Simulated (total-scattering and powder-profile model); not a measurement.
# NiSe₂ on a powder diffractometer, simulated

Penroseite (NiSe₂) (space group Pa3̄, No. 205), with a = 5.963 Å. The scan is simulated, not measured: kinematic lines for Mo Kα₁ and Kα₂ radiation, an instrument's peak width, crystallites of 60 nm, a background and counting noise; each point is the mean of three steps.

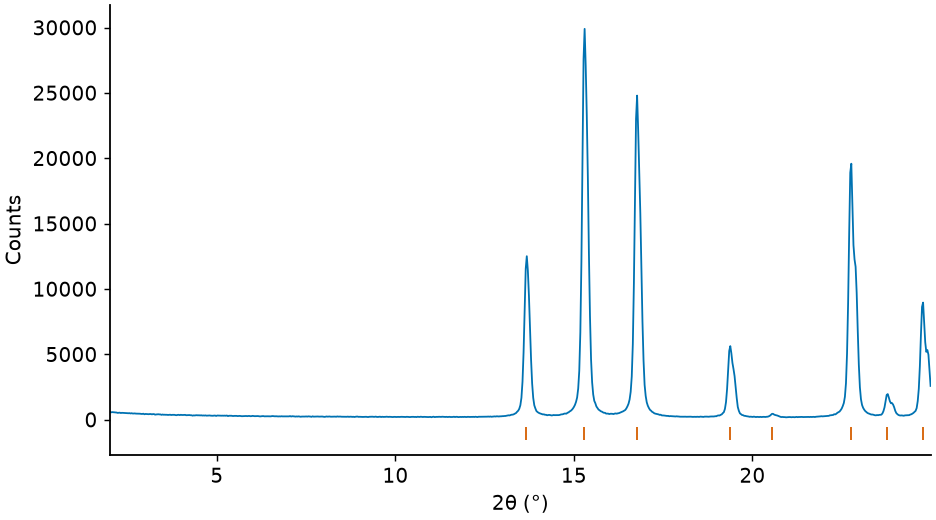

The ticks mark the lines that reach 0.4 % of the strongest; all seven that reach 3 % of the strongest form maxima of their own. The highest peak, at 15.29°, is (210) with d = 2.667 Å. Kα₂ sets a second peak of half the height beside each line, 0.15° higher for (222) at 23.8°, where a line is 0.14° wide.
